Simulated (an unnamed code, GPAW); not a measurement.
# Screening of a field by a 8-layer slab of Au(100), part 3 of 3

Aim: the dipole that a field along the normal induces in a 8-layer slab of Au(100).

GPAW 26.7.0 and the unnamed code; unnamed-code plane waves; slab in vacuum with a dipole correction, relaxation (the session's first sound run).

So far, upper work function (eV): step 2 (relaxation, PBE) 5.14; step 3 (the slab's potential, PBE, GPAW) 5.13.

**6. In a field**

Level of this step: GPAW, PAW setups; slab in vacuum (GPAW).

Input file run.py:

```python
import json
import numpy as np
from ase import Atoms
from gpaw import GPAW, PW
from gpaw.external import ConstantElectricField

slab = Atoms(
    ['Au', 'Au', 'Au', 'Au', 'Au', 'Au', 'Au', 'Au'],
    positions=[
        [1.44250, 1.44250, 8.00000],
        [0.00000, 0.00000, 10.04000],
        [1.44250, 1.44250, 12.08000],
        [0.00000, 0.00000, 14.12000],
        [1.44250, 1.44250, 16.26950],
        [-0.00000, 0.00000, 18.41251],
        [1.44250, 1.44250, 20.54955],
        [-0.00000, 0.00000, 22.66279]],
    cell=[[2.885, 0.0, 0.0], [0.0, 2.885, 0.0], [0.0, 0.0, 30.28]],
    pbc=[True, True, False])

slab.calc = GPAW(mode=PW(400), xc='PBE', kpts={'size': (11, 11, 1), 'gamma': True},
                 occupations={'name': 'fermi-dirac', 'width': 0.1}, nbands='160%',
                 convergence={'density': 1e-05}, maxiter=200,
                 poissonsolver={'dipolelayer': 'xy'},
                 external=ConstantElectricField(-0.05, [0, 0, 1]),
                 symmetry={'tolerance': 1e-3}, txt='slab.txt')
result = {}
energy = slab.get_potential_energy()
fermi = slab.calc.get_fermi_level()
v = slab.calc.get_electrostatic_potential().mean((0, 1)) - fermi
n = slab.calc.get_pseudo_density().mean((0, 1))
L = slab.cell[2, 2]
z = np.arange(len(v)) * L / len(v)
low, high = slab.positions[:, 2].min(), slab.positions[:, 2].max()
below, above = np.interp([low - 5.8, high + 5.8], z, v)
slopes = [np.interp(x, z, np.gradient(v, z)) for x in (low - 5.8, high + 5.8)]
eps = np.array([[slab.calc.get_eigenvalues(k, s) for k in range(len(slab.calc.get_ibz_k_points()))]
                for s in range(slab.calc.get_number_of_spins())]) - fermi
top, bottom = eps[eps < 0].max(), eps[eps > 0].min()
dipole = slab.get_dipole_moment()[2]
print(f'energy {energy:.4f} eV, Fermi level {fermi:.4f} eV, dipole {dipole:.5f} e A')
print(f'potential 5.8 A off the faces, from the Fermi level: lower {below:.4f} eV, upper {above:.4f} eV')
print(f'slope of the potential there: lower {slopes[0]:.5f}, upper {slopes[1]:.5f} eV/A')
print(f'nearest levels on the mesh: {top:.4f} and {bottom:.4f} eV')
print('magnetic moment', round(slab.get_magnetic_moment(), 3))
result.update(energy=energy, fermi=fermi, dipole=dipole, below=below, above=above, slopes=slopes, edges=[top, bottom],
              z=z.tolist(), v=v.tolist(), n=n.tolist(), positions=slab.positions.tolist(),
              forces=slab.get_forces(apply_constraint=False).tolist(), moments=slab.get_magnetic_moments().tolist())
json.dump(result, open('result.json', 'w'))
```

Run with:

```bash
$ OMP_NUM_THREADS=1 OPENBLAS_NUM_THREADS=1 python run.py
```

Log:

```text
energy -24.0767 eV, Fermi level 2.9681 eV, dipole -0.04209 e A
potential 5.8 A off the faces, from the Fermi level: lower 4.6658 eV, upper 5.5809 eV
slope of the potential there: lower 0.00001, upper -0.00002 eV/A
nearest levels on the mesh: -0.0621 and 0.0837 eV
magnetic moment 0.0
```

The electrostatic potential energy of an electron (without an applied field's), less the Fermi level, planar mean oscillates, so the rows of the table below give means over windows of 2.11 Å about each position, cut where the curve ends. Its maxima inside the range that stand out by 2 % of the span (Å: eV): 9.0: -1.75, 11.0: -1.85, 13.1: -1.74, 15.2: -0.644, 17.3: -0.518, 19.5: -0.402, 21.6: -0.327. Its minima: 8.0: -19.8, 10.1: -20.2, 12.1: -20.1, 14.2: -19.8, 16.2: -19.6, 18.4: -19.6, 20.5: -19.5, 22.7: -18.8.

Electrostatic potential energy of an electron (without an applied field's), less the Fermi level, planar mean against z; means over each step:

```
z (Å)  electrostatic potential energy of an electron (without an applied field's), less the Fermi level, planar mean (eV)
 1.05                                                                                                                4.71
 3.17                                                                                                                4.67
 5.28                                                                                                                4.58
 7.39                                                                                                               -6.87
 9.50                                                                                                               -10.1
11.61                                                                                                               -10.1
13.72                                                                                                               -9.90
15.83                                                                                                               -9.23
17.94                                                                                                               -9.08
20.05                                                                                                               -9.00
22.16                                                                                                               -8.68
24.27                                                                                                                3.42
26.38                                                                                                                5.57
28.49                                                                                                                5.58
```

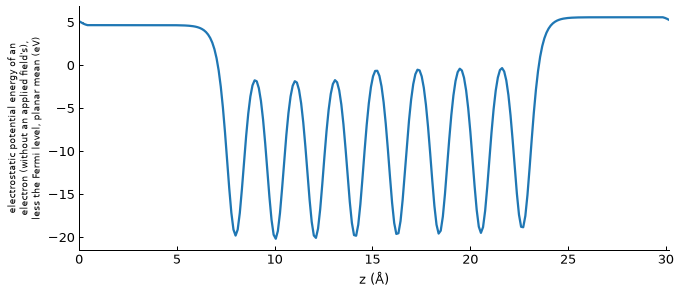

Electrostatic potential energy of an electron (without an applied field's), less the Fermi level, planar mean, plotted against z.

**7. Field on**

run.py, as its differences from that of step 6:

```diff
@@ -24,3 +24,3 @@
                  poissonsolver={'dipolelayer': 'xy'},
-                 external=ConstantElectricField(-0.05, [0, 0, 1]),
+                 external=ConstantElectricField(0.05, [0, 0, 1]),
                  symmetry={'tolerance': 1e-3}, txt='slab.txt')
```

Log:

```text
energy -24.0765 eV, Fermi level 2.9759 eV, dipole 0.03853 e A
potential 5.8 A off the faces, from the Fermi level: lower 5.5235 eV, upper 4.6860 eV
slope of the potential there: lower 0.00001, upper -0.00004 eV/A
nearest levels on the mesh: -0.0619 and 0.0831 eV
magnetic moment 0.0
```

The electrostatic potential energy of an electron (without an applied field's), less the Fermi level, planar mean oscillates, so the rows of the table below give means over windows of 2.11 Å about each position, cut where the curve ends. Its maxima inside the range that stand out by 2 % of the span (Å: eV): 9.0: -1.14, 11.0: -1.44, 13.1: -1.53, 15.2: -0.655, 17.3: -0.735, 19.5: -0.833, 21.6: -0.972. Its minima: 8.0: -19.1, 10.1: -19.7, 12.1: -19.8, 14.2: -19.7, 16.2: -19.7, 18.4: -19.9, 20.5: -20.0, 22.7: -19.6.

The electrostatic potential energy of an electron (without an applied field's), less the Fermi level, planar mean by z; means over each step:

```
z (Å)  electrostatic potential energy of an electron (without an applied field's), less the Fermi level, planar mean (eV)
 1.05                                                                                                                5.49
 3.17                                                                                                                5.52
 5.28                                                                                                                5.43
 7.39                                                                                                               -6.10
 9.50                                                                                                               -9.58
11.61                                                                                                               -9.79
13.72                                                                                                               -9.75
15.83                                                                                                               -9.30
17.94                                                                                                               -9.36
20.05                                                                                                               -9.49
22.16                                                                                                               -9.37
24.27                                                                                                                2.56
26.38                                                                                                                4.68
28.49                                                                                                                4.69
```

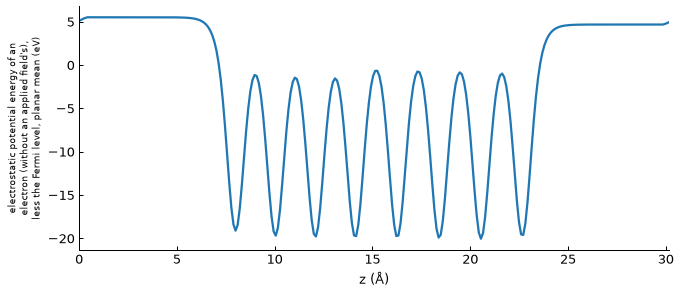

Electrostatic potential energy of an electron (without an applied field's), less the Fermi level, planar mean against z.

**8. Field on**

run.py, as its differences from that of step 7:

```diff
@@ -24,3 +24,3 @@
                  poissonsolver={'dipolelayer': 'xy'},
-                 external=ConstantElectricField(0.05, [0, 0, 1]),
+                 external=ConstantElectricField(0.1, [0, 0, 1]),
                  symmetry={'tolerance': 1e-3}, txt='slab.txt')
```

Log:

```text
energy -24.0795 eV, Fermi level 2.9796 eV, dipole 0.07903 e A
potential 5.8 A off the faces, from the Fermi level: lower 5.9552 eV, upper 4.2370 eV
slope of the potential there: lower -0.00003, upper -0.00003 eV/A
nearest levels on the mesh: -0.0619 and 0.0832 eV
magnetic moment 0.0
```

The electrostatic potential energy of an electron (without an applied field's), less the Fermi level, planar mean oscillates, so the rows of the table below give means over windows of 2.16 Å about each position, cut where the curve ends. Its maxima inside the range that stand out by 2 % of the span (Å: eV): 0.6: 5.96, 9.0: -0.833, 11.0: -1.24, 13.1: -1.43, 15.1: -0.660, 17.3: -0.843, 19.5: -1.05, 21.6: -1.30. Its minima: 8.0: -18.7, 10.1: -19.4, 12.1: -19.6, 14.2: -19.7, 16.2: -19.8, 18.4: -20.1, 20.5: -20.3, 22.7: -20.0.

The electrostatic potential energy of an electron (without an applied field's), less the Fermi level, planar mean by z; means over each step:

```
z (Å)  electrostatic potential energy of an electron (without an applied field's), less the Fermi level, planar mean (eV)
 1.08                                                                                                                5.88
 3.24                                                                                                                5.95
 5.40                                                                                                                5.82
 7.56                                                                                                               -6.64
 9.72                                                                                                               -9.08
11.88                                                                                                               -9.30
14.04                                                                                                               -9.30
16.20                                                                                                               -9.25
18.36                                                                                                               -9.45
20.52                                                                                                               -9.66
22.68                                                                                                               -9.19
24.84                                                                                                                3.81
27.00                                                                                                                4.24
29.16                                                                                                                4.28
```

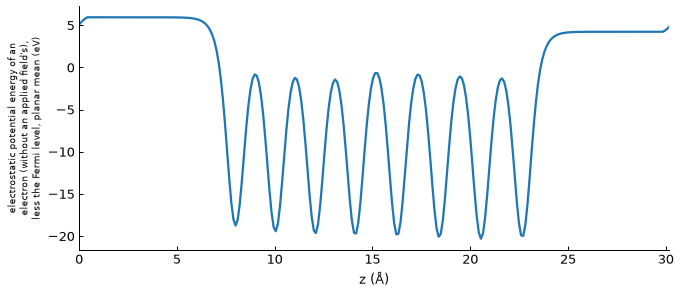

Electrostatic potential energy of an electron (without an applied field's), less the Fermi level, planar mean, plotted against z.

The dipole is now 0.0790 e Å, against -0.0024 in the run without a field.

**9. In a field**

run.py, as its differences from that of step 8:

```diff
@@ -24,3 +24,3 @@
                  poissonsolver={'dipolelayer': 'xy'},
-                 external=ConstantElectricField(0.1, [0, 0, 1]),
+                 external=ConstantElectricField(0.2, [0, 0, 1]),
                  symmetry={'tolerance': 1e-3}, txt='slab.txt')
```

Log:

```text
energy -24.0914 eV, Fermi level 2.9866 eV, dipole 0.15962 e A
potential 5.8 A off the faces, from the Fermi level: lower 6.8146 eV, upper 3.3444 eV
slope of the potential there: lower -0.00005, upper -0.00004 eV/A
nearest levels on the mesh: -0.0617 and 0.0827 eV
magnetic moment 0.0
```

The electrostatic potential energy of an electron (without an applied field's), less the Fermi level, planar mean oscillates, so the rows of the table below give means over windows of 2.16 Å about each position, cut where the curve ends. Its maxima inside the range that stand out by 2 % of the span (Å: eV): 0.6: 6.81, 9.0: -0.222, 11.0: -0.829, 13.1: -1.22, 15.1: -0.660, 17.3: -1.06, 19.5: -1.48, 21.6: -1.94. Its minima: 8.0: -18.0, 10.1: -18.9, 12.1: -19.3, 14.2: -19.6, 16.2: -19.9, 18.4: -20.4, 20.5: -20.8, 22.7: -20.7.

The electrostatic potential energy of an electron (without an applied field's), less the Fermi level, planar mean by z; means over each step:

```
z (Å)  electrostatic potential energy of an electron (without an applied field's), less the Fermi level, planar mean (eV)
 1.08                                                                                                                6.66
 3.24                                                                                                                6.81
 5.40                                                                                                                6.67
 7.56                                                                                                               -5.89
 9.72                                                                                                               -8.54
11.88                                                                                                               -8.97
14.04                                                                                                               -9.19
16.20                                                                                                               -9.36
18.36                                                                                                               -9.77
20.52                                                                                                               -10.2
22.68                                                                                                               -9.94
24.84                                                                                                                2.93
27.00                                                                                                                3.34
29.16                                                                                                                3.42
```

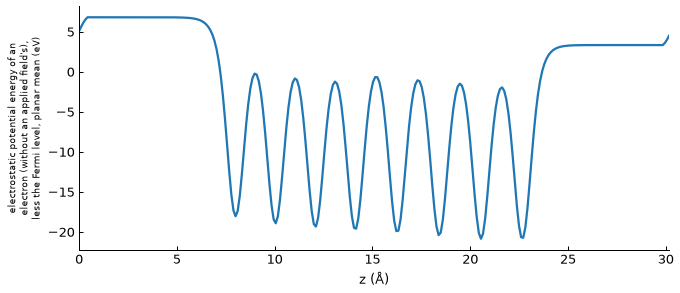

Electrostatic potential energy of an electron (without an applied field's), less the Fermi level, planar mean against z.

The dipole is now 0.160 e Å, against -0.0024 in the run without a field.

**10. In a field**

run.py, as its differences from that of step 9:

```diff
@@ -24,3 +24,3 @@
                  poissonsolver={'dipolelayer': 'xy'},
-                 external=ConstantElectricField(0.2, [0, 0, 1]),
+                 external=ConstantElectricField(0.3, [0, 0, 1]),
                  symmetry={'tolerance': 1e-3}, txt='slab.txt')
```

Log:

```text
energy -24.1114 eV, Fermi level 2.9928 eV, dipole 0.24032 e A
potential 5.8 A off the faces, from the Fermi level: lower 7.6773 eV, upper 2.4526 eV
slope of the potential there: lower -0.00003, upper -0.00005 eV/A
nearest levels on the mesh: -0.0614 and 0.0823 eV
magnetic moment 0.0
```

The electrostatic potential energy of an electron (without an applied field's), less the Fermi level, planar mean oscillates, so the rows of the table below give means over windows of 2.16 Å about each position, cut where the curve ends. Its maxima inside the range that stand out by 2 % of the span (Å: eV): 1.1: 7.68, 9.0: 0.391, 11.0: -0.419, 13.1: -1.02, 15.1: -0.660, 17.3: -1.27, 19.5: -1.91, 21.6: -2.59. Its minima: 8.0: -17.3, 10.1: -18.4, 12.1: -19.0, 14.2: -19.5, 16.2: -20.0, 18.4: -20.7, 20.5: -21.4, 22.7: -21.5.

Table of electrostatic potential energy of an electron (without an applied field's), less the Fermi level, planar mean by z; means over each step:

```
z (Å)  electrostatic potential energy of an electron (without an applied field's), less the Fermi level, planar mean (eV)
 1.08                                                                                                                7.45
 3.24                                                                                                                7.68
 5.40                                                                                                                7.53
 7.56                                                                                                               -5.14
 9.72                                                                                                               -8.00
11.88                                                                                                               -8.65
14.04                                                                                                               -9.08
16.20                                                                                                               -9.46
18.36                                                                                                               -10.1
20.52                                                                                                               -10.7
22.68                                                                                                               -10.7
24.84                                                                                                                2.05
27.00                                                                                                                2.45
29.16                                                                                                                2.57
```

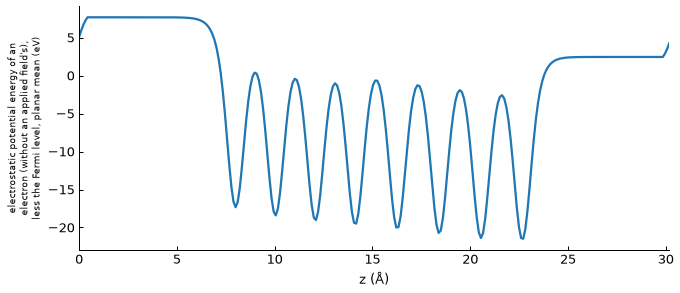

Electrostatic potential energy of an electron (without an applied field's), less the Fermi level, planar mean, plotted against z.

The dipole is now 0.240 e Å, against -0.0024 in the run without a field.

**11. The series**

The members are put on one axis.

This step: induced dipole against applied field (GPAW 26.7.0).

The dipole along the normal by field:

```
field (V/Å)  dipole along the normal (e·Å)
     -0.200                         -0.163
     -0.100                        -0.0823
     -0.050                        -0.0421
      0.000                       -0.00243
      0.050                         0.0385
      0.100                         0.0790
      0.200                          0.160
      0.300                          0.240
```

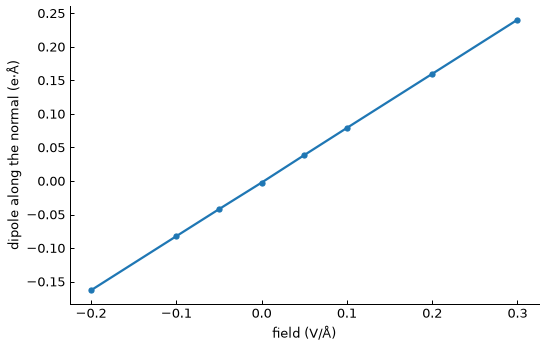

Dipole along the normal against field.

**12. Summary of results**

```
work function, upper and lower face            : 5.133 and 5.095 eV
dipole along the normal                        : -0.0024 e Å, near the numerical noise
induced dipole per field                       : 0.807 e Å per V/Å
out-of-plane polarisability per area, α/(ε0 A) : 17.5 Å
```

In words: The field induces 0.807 e Å per V/Å, a polarisable thickness α/(ε0 A) of 17.5 Å beside 14.7 Å between the outermost nuclei. A perfect conductor would give the distance between its two image planes; a dielectric of thickness t gives t(1 - 1/ε). The measured value for this face is 5.22 eV (as compiled in "Properties of real metallic surfaces: Effects of density functional semilocality and van der Waals nonlocality", 2017, arxiv:1702.08515); the relaxed upper face lies 0.087 eV under it with PBE. Measured work functions scatter by a tenth of an eV or more between methods. The clean face reconstructs (W and Mo (100) only when cold), while this slab is an unreconstructed 1×1 cell, so the two are not the same surface. The induced dipole is linear in the field over this range. The small printed dipole stands for a step of 53 meV from the lower to the upper face, and the probes find 38 meV; values this small are near the numerical noise of both. The in-plane lattice was kept as typed, which isn't the functional's own and leaves some strain; spin-orbit coupling and temperature are left out.

[Logs are printed without paths, hosts, clocks, repeated set-up lines and the standing remarks that a program may print on its own settings, such as how far it seeks lower states.]

[Hosts, paths, dates, database ids (printed as entryN), source tags and the programs' standing remarks are cut or masked in the printed files.]
